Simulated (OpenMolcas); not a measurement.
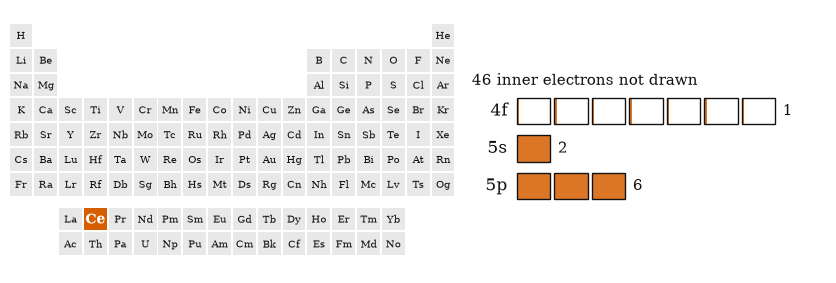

Figure 1. Left, the place of cerium in the periodic table; right, the outer shells of the leading configuration of the lowest level: a box for each of the 2l + 1 orbitals, shaded by the share of the shell that is filled, with the electron count at the right.

**Multiconfigurational calculation for Ce³⁺**

System: Ce³⁺, among 6 point charges of −0.5 e at 2.78 Å, trigonal antiprism (D3d), axial distortion 1.2, whose field is part of the energies.
Method: state-averaged CASSCF, active space 1 electron in the shell 4f, basis ANO-RCC-VDZP, DKH2 scalar Hamiltonian, spin-orbit coupling by RASSI with atomic mean-field integrals (OpenMolcas).

**Input file**
```
&GATEWAY
Coord
1

Ce 0.0 0.0 0.0
Basis=ANO-RCC-VDZP
Group=XYZ
NoMove
AngMom=0.0 0.0 0.0
AMFI
XField
3 Angstrom 0
0.000000 2.533356 1.144773 -0.500000
2.193951 -1.266678 1.144773 -0.500000
2.193951 1.266678 -1.144773 -0.500000
&SEWARD
&RASSCF
FileOrb=start.orb
Symmetry=2
Spin=2
nActEl=1 0 0
Inactive=15 12
Ras2=0 7
CIRoot=7 7 1
SDav=7
CIMx=300
Iter=120 100
PrWF=0.3
OrbListing=Nothing
MaxOrb=0
>>> COPY $Project.JobIph JOB001
&RASSI
NrOfJobIphs=1 7
1 2 3 4 5 6 7
IphNames
JOB001
EJob
SpinOrbit
DIPRint=1.0
SOCoupling=1000.0
Subsets=2
Property=9
'ANGMOM' 1 'ANGMOM' 2 'ANGMOM' 3 'MLTPL  1' 1 'MLTPL  1' 2 'MLTPL  1' 3
'AMFI' 1 'AMFI' 2 'AMFI' 3
SOProperty=3
'ANGMOM' 1 'ANGMOM' 2 'ANGMOM' 3
```

The file start.orb holds starting orbitals from an earlier step. A driver script formed the levels outside the program, from RASSI's spin-orbit matrix and the active-space energies, averaged over the components of each term or state.

Run as:
```bash
OMP_NUM_THREADS=1 MOLCAS_MEM=2252 MOLCAS_PROJECT=a pymolcas a.inp > a.log  # once for each step of the input, in one work folder
```

**Output (extracts)**
```
--- SEWARD ---
Basis set label: CE.ANO-RCC...7S6P4D2F1G.

      Electronic valence basis set:
      ------------------
      Associated Effective Charge  58.000000 au
      Associated Actual Charge     58.000000 au
      Nuclear Model: Point charge

      Shell  nPrim  nBasis  Cartesian Spherical Contaminant
         s      25       7        X
         p      22       6        X
         d      15       4                 X
         f      11       2                 X
         g       4       1                 X
                  Relativistic Douglas-Kroll-Hess integrals:
                    - DKH order of Hamiltonian: 2
                    - DKH order of Properties : 0
                  Atomic mean-field integrals
--- RASSCF ---
Wave function specifications:
      -----------------------------

      Number of closed shell electrons          54
      Number of electrons in active shells       1
      Max number of holes in RAS1 space          0
      Max nr of electrons in RAS3 space          0
      Number of inactive orbitals               27
      Number of active orbitals                  7
      Number of secondary orbitals              34
      Spin quantum number                      0.5
      State symmetry                             2
Orbital specifications:
      -----------------------

      Symmetry species                           1   2
                                                ag  au
      Frozen orbitals                            0   0
      Inactive orbitals                         15  12
      Active orbitals                            0   7
      RAS1 orbitals                              0   0
      RAS2 orbitals                              0   7
      RAS3 orbitals                              0   0
      Secondary orbitals                        21  13
      Deleted orbitals                           0   0
      Number of basis functions                 36  32
      Number of CSFs                             7
      Number of root(s) required                 7
      Iter CI   SX   CI       RASSCF       Energy    max ROT     max BLB   max BLB  Level Ln srch  Step   QN
          iter iter root      energy       change     param      element    value   shift minimum  type update
 Nr of preliminary CI iterations:   1
      Total energies have been shifted. Add                -8000.00 au
        1   1    6    0  -853.74085499    0.00E+00  -6.88E-02   11  21 2  9.89E-02*  0.40   0.00    SX    NO
        2   1    5    0  -853.76123813   -2.04E-02* -9.29E-03   10  23 1  2.73E-02*  0.50   0.00    SX    NO
        3   1    5    0  -853.76232774   -1.09E-03*  2.42E-03   11  21 2  9.19E-03*  0.49   0.00    SX    NO
        4   1    5    0  -853.76242025   -9.25E-05*  7.88E-04   11  21 2  2.98E-03*  0.49   0.00    SX    NO
        5   1    4    0  -853.76243093   -1.07E-05*  4.04E-04   11  21 2  1.15E-03*  0.49   1.51    LS   YES
        6   1    4    0  -853.76243232   -1.39E-06*  1.58E-04   11  24 1 -4.41E-04*  0.49   1.00    QN   YES
        7   1    4    0  -853.76243257   -2.47E-07* -2.13E-05   12  16 2 -6.88E-05   0.49   0.95    QN   YES
        8   1    4    0  -853.76243258   -1.32E-08*  2.07E-05   12  16 2 -3.60E-05   0.49   1.72    QN   YES
        9   1    3    0  -853.76243259   -3.79E-09   2.74E-06   12  25 2 -6.96E-06   0.49   1.06    QN   YES
      Convergence after  9 iterations
       10   1    3    0  -853.76243259   -1.04E-10   2.74E-06   12  25 2 -2.79E-06   0.49   1.06    QN   YES
      Natural orbitals and occupation numbers for root  1
      sym 2:   0.000000   0.000000   0.000000   1.000000   0.000000   0.000000   0.000000
      Natural orbitals and occupation numbers for root  2
      sym 2:  -0.000000   0.000000   1.000000  -0.000000   0.000000   0.000000  -0.000000
      Natural orbitals and occupation numbers for root  3
      sym 2:   0.000000   0.000000  -0.000000  -0.000000   1.000000  -0.000000   0.000000
::    RASSCF root number  1 Total energy:  -8853.76359220
::    RASSCF root number  2 Total energy:  -8853.76327415
::    RASSCF root number  3 Total energy:  -8853.76327415
::    RASSCF root number  4 Total energy:  -8853.76231501
::    RASSCF root number  5 Total energy:  -8853.76231501
::    RASSCF root number  6 Total energy:  -8853.76124420
::    RASSCF root number  7 Total energy:  -8853.76101338
--- RASSI ---
SPIN-FREE ENERGIES:
  (Shifted by EMIN (a.u.) =      -8853.7635922008)

 SF State       Relative EMIN(au)   Rel lowest level(eV)    D:o, cm**(-1)      L_eff

     1             0.0000000000        0.0000000000              0.0000         3.0
     2             0.0003180472        0.0086545064             69.8033         3.0
     3             0.0003180472        0.0086545064             69.8033         3.0
     4             0.0012771883        0.0347540639            280.3104         3.0
     5             0.0012771883        0.0347540639            280.3104         3.0
     6             0.0023480026        0.0638924059            515.3270         3.0
     7             0.0025788193        0.0701732470            565.9854         3.0
     Dipole printing threshold changed to   1.00000000E+00
Eigenvalues of complex Hamiltonian:
   -----------------------------------
  (Shifted by EMIN (a.u.) =      -8853.7635922008)

 SO State       Relative EMIN(au)   Rel lowest level(eV)    D:o, cm**(-1)     J-value

     1            -0.0061123911        0.0000000000              0.0000         2.4
     2            -0.0061123911        0.0000000000              0.0000         2.4
     3            -0.0053410378        0.0209895918            169.2925         2.1
     4            -0.0053410378        0.0209895918            169.2925         2.1
     5            -0.0040769694        0.0553866453            446.7234         1.2
     6            -0.0040769694        0.0553866453            446.7234         1.2
     7             0.0048815869        0.2991613822           2412.8993         3.4
     8             0.0048815869        0.2991613822           2412.8993         3.4
     9             0.0053526437        0.3119794912           2516.2843         3.2
    10             0.0053526437        0.3119794912           2516.2843         3.2
    11             0.0062083172        0.3352635532           2704.0829         2.6
    12             0.0062083172        0.3352635532           2704.0829         2.6
    13             0.0072051434        0.3623885749           2922.8610         1.5
    14             0.0072051434        0.3623885749           2922.8610         1.5
Weights of the five most important spin-orbit-free states for each spin-orbit state.

 SO State  Total energy (au)           Spin-free states, spin, and weights
 -------------------------------------------------------------------------------------------------------
    1        -0.006112       1 0.5  0.4414    2 0.5  0.2752    3 0.5  0.2752    6 0.5  0.0043    7 0.5  0.0017
    2        -0.006112       1 0.5  0.4414    2 0.5  0.2752    3 0.5  0.2752    6 0.5  0.0043    7 0.5  0.0017
    3        -0.005341       4 0.5  0.3347    5 0.5  0.3347    3 0.5  0.1653    2 0.5  0.1653    6 0.5  0.0000
    4        -0.005341       4 0.5  0.3347    5 0.5  0.3347    3 0.5  0.1653    2 0.5  0.1653    6 0.5  0.0000
    5        -0.004077       6 0.5  0.4148    7 0.5  0.4018    5 0.5  0.0885    4 0.5  0.0885    1 0.5  0.0039
    6        -0.004077       6 0.5  0.4148    7 0.5  0.4018    5 0.5  0.0885    4 0.5  0.0885    1 0.5  0.0039
    7         0.004882       1 0.5  0.5507    2 0.5  0.2212    3 0.5  0.2212    6 0.5  0.0029    7 0.5  0.0016
    8         0.004882       1 0.5  0.5507    2 0.5  0.2212    3 0.5  0.2212    6 0.5  0.0029    7 0.5  0.0016
    9         0.005353       3 0.5  0.3347    2 0.5  0.3347    4 0.5  0.1653    5 0.5  0.1653    6 0.5  0.0000
   10         0.005353       3 0.5  0.3347    2 0.5  0.3347    4 0.5  0.1653    5 0.5  0.1653    6 0.5  0.0000
   11         0.006208       5 0.5  0.4080    4 0.5  0.4080    6 0.5  0.1136    7 0.5  0.0672    1 0.5  0.0023
   12         0.006208       5 0.5  0.4080    4 0.5  0.4080    6 0.5  0.1136    7 0.5  0.0672    1 0.5  0.0023
```

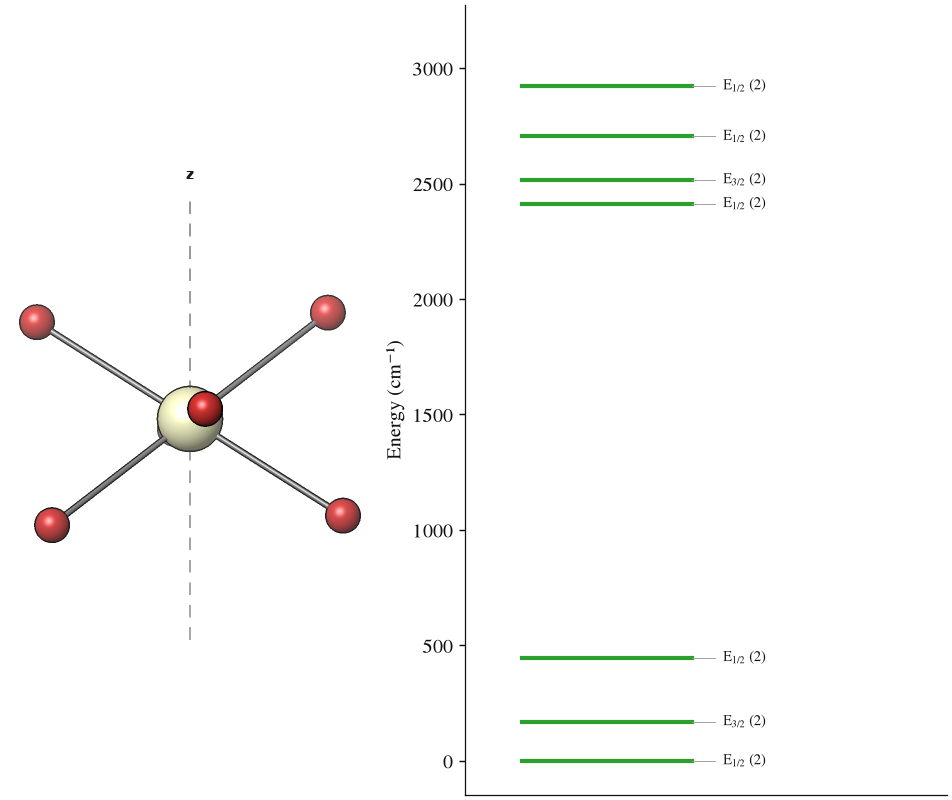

Figure 2. Ce³⁺ (4f) among 6 point charges of −0.5 e at 2.78 Å, arranged as: trigonal antiprism (D3d), axial distortion 1.2, with its levels. Labels give the representation in O, Td, D4 or D3 as the site allows (double group for half-integer spin) where it could be assigned and, in brackets, the degeneracy; spin-free states, where drawn, share the zero of the spin-orbit levels. The ground level is E₁/₂, a Kramers doublet, 100 % from states of spin multiplicity 2, effective J = 2.50, with |mJ| = 1/2 the largest share (99 %). Its principal g values are 0.81, 2.52 and 2.52, easy-plane. The next level lies at 169 cm⁻¹ (E₃/₂). The lowest J multiplet spreads over 447 cm⁻¹.

**Summary**

- outcome: converged
- energy of the lowest spin-free term: −8853.76359 hartree
- energy of the lowest spin-orbit level: −8853.76970 hartree
- largest spread among components of a term: 0.0 cm⁻¹
- hardware: 1 CPU thread, shared host
- wall time: 2 s

**Notes**

To bear in mind: point charges have no covalency.
